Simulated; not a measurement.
# Heat capacity of MgPd from its phonons

MgPd in the cubic space group Pm3̄m, a = 3.142 Å. The phonons behind the curve were computed with PBEsol by density-functional perturbation theory on 4 × 4 × 4 wavevectors (a plane-wave cutoff of 420 eV and 16 × 16 × 16 k-points), at the computed lattice constants.

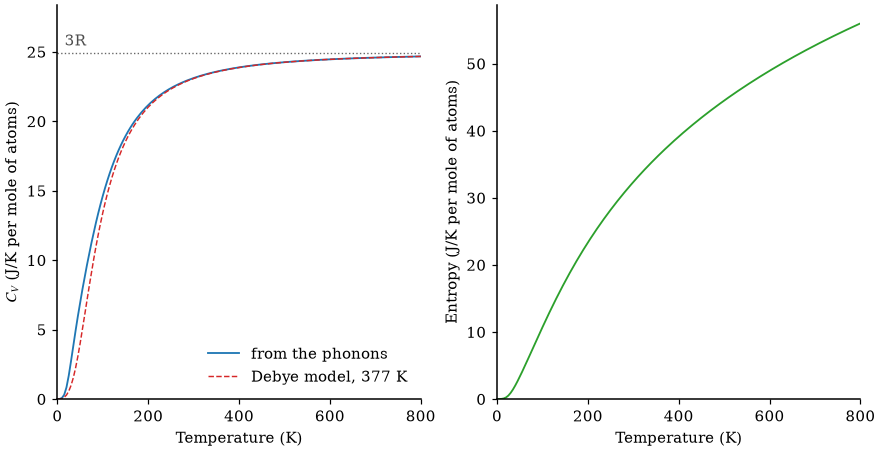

At 300 K the heat capacity is 23.1 J/K per mole of atoms, 93 % of the classical 3R = 24.9. It passes half of the classical value at 83 K. The highest phonon frequency is 321 cm⁻¹, which corresponds to 461 K: far below that temperature the stiffest modes are hardly excited. The dashed line is a Debye model with 377 K, taken from the second moment of the spectrum. It departs most near 50 K, where it is 2.9 J/K lower than the sum over the computed modes. The vibrational entropy at 300 K is 32.3 J/K per mole of atoms. All of this is harmonic, at constant volume.

Cost of the run (DFPT phonons, PBEsol, MgPd, 2 atoms, k-mesh 16×16×16, cutoff 420 eV, q-mesh 4×4×4): 9.1 min of wall time on 4 threads of Arm Neoverse V1, shared host.
